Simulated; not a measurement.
**Single-point calculation, with input and output: CH₃NSi**

System: CH₃NSi.
Method: RKS r2SCAN-D4/def2-TZVPP.

The geometry is a minimum found at another level. The geometry comes from this level: PBE0-D4/def2-TZVP.

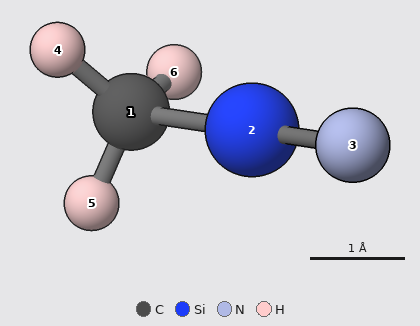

Fig. 1: The structure (ball-and-stick view, seen at a tilt; atoms are numbered from 1 in the order of the input). Bond lengths as drawn: C–H 1.09 Å, C–Si 1.86 Å and N–Si 1.56 Å.

**Input**
```yaml
crystal:
  periodic: [false, false, false]
  atoms:
    - {symbol: C, position_ang: [-0.379406, 0.483821, -0.334904]}
    - {symbol: Si, position_ang: [0.630607, -0.804682, 0.554827]}
    - {symbol: N, position_ang: [1.474009, -1.879545, 1.301581]}
    - {symbol: H, position_ang: [0.216240, 1.390130, -0.454329]}
    - {symbol: H, position_ang: [-1.273791, 0.707380, 0.248666]}
    - {symbol: H, position_ang: [-0.667659, 0.102896, -1.315842]}
basis:
  gaussian: {orbitals: def2-TZVPP}
hamiltonian: {xc: r2scan, dispersion: d4}
```

Launched with:
```bash
dft run in.yaml --threads 2 --pin off --events-out ev --progress --plain --max-ram 4352MiB
```

**What the program printed**
```
Functional definition: r2SCAN
  name "r2SCAN"
  cite "Furness, Kaplan, Ning, Perdew & Sun, J. Phys. Chem. Lett. 11, 8208 (2020) doi:10.1021/acs.jpclett.0c02405"
  cite "Furness, Kaplan, Ning, Perdew & Sun, J. Phys. Chem. Lett. 11, 9248 (2020) doi:10.1021/acs.jpclett.0c03077"
  parent r2scan
  parameter k0 = 0.174
  parameter k1 = 0.065
  parameter a1 = 4.9479
  exchange = r2scan_x(k0 = k0, k1 = k1, a1 = a1)
  correlation = r2scan_c
800 factors; their error is unknown
mean field evaluation 1: about -10427.7696 eV, gradient 9.7e1 eV
mean field evaluation 2: about -10310.3789 eV, gradient 1.6e2 eV
mean field evaluation 4: about -10446.7416 eV, gradient 2.9e1 eV
mean field evaluation 8: about -10449.5085 eV, gradient 1.1e0 eV
mean field evaluation 16: about -10449.4895 eV, gradient 9.2e-4 eV
mean field -10449.48952927 eV, -384.0116572822 hartree, gradient 3.9e-5 eV, S^2 0.000000; 0 other end points of the search recorded, 0 dependent functions left out
reference -10449.48953919 eV, -384.0116576468 hartree; 15, 15 occupied and 131, 131 virtual orbitals, 800 factors
Total energy: -10449.51097246 eV, -384.0124453051 hartree
```

**Summary**

- outcome: converged
- total energy: −10449.5110 eV
- mean-field energy: −10449.4895 eV
- dispersion energy: −0.0214 eV
- SCF solution under orbital rotations: stable
- hardware: 2 threads of Arm Neoverse V2, 23 GiB of memory available, shared host
- wall time: 2 s (CPU time 3.8 s)
- peak memory: 0.15 GiB
